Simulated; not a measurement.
Input

```
crystal:
  lattice:
    - [0.0, 2.8158046919, 2.8158046919]
    - [2.8158046919, 0.0, 2.8158046919]
    - [2.8158046919, 2.8158046919, 0.0]
  atoms:
    - { symbol: "Y", position: [0.0, 0.0, 0.0] }
    - { symbol: Se, position: [0.5, 0.5, 0.5] }
basis:
  ecutwfc: 420
kpoints:
  mp_grid: { grid: [14, 14, 14] }
hamiltonian:
  xc: pbesol
scf:
  occupations: { method: fermi_dirac, width: 0.15 }
output:
  forces: true
  stress: true
  eigenvalues: true
  write_density: true
  write_potential: true
  elf: true
  volumetric_format: npy
relax:
  adjacent_minimum: "off"
  f_tol: 0.001
  max_steps: 60
  cell: { stress_tol: 0.02, p_target: 3.0 }
```

Command:

```sh
dft run input.yaml --threads 1 --pin off --max-ram 3072MiB --backend cpu --events-out ev --progress --plain --runs-dir out
```

Below, planes, directions and counts refer to the conventional cell (a = 5.63 Å, b = 5.63 Å, c = 5.63 Å, α = 90.00°, β = 90.00°, γ = 90.00°).

Space group Fm-3m; computed pressure about 3 GPa in this cell; computed without spin polarisation.

All numbers below come from DFT PBEsol, scalar-relativistic, plane waves, PAW.

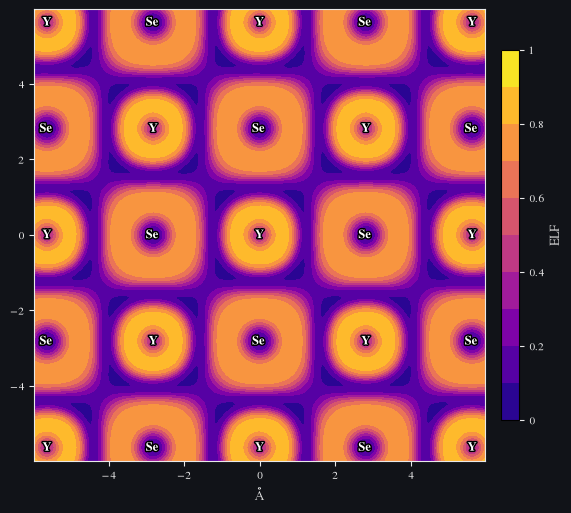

YSe. Electron localisation function on the (001) plane of the conventional cell.

Core electrons are frozen (PAW), and the valence fields are smoothed inside the atomic spheres.

### Interpret the plot.

Atoms in the plane: Y and Se.
Y–Se (2.82 Å): the ELF is about 0.25 at the midpoint: no shared electron pair shows on this line.
The features right at Y lie inside the PAW spheres, where the map follows smoothed inner orbitals and isn't to be read closely.

### Does the calculation give a band gap?

It is metallic or semimetallic at this level of theory: no gap opens.

Cost: the PBEsol cell relaxation behind this (2 atoms in its input) took 23 s on one thread of Arm Neoverse V1, with a peak memory of 0.4 GiB. The host was shared with other jobs. The program was a development build.
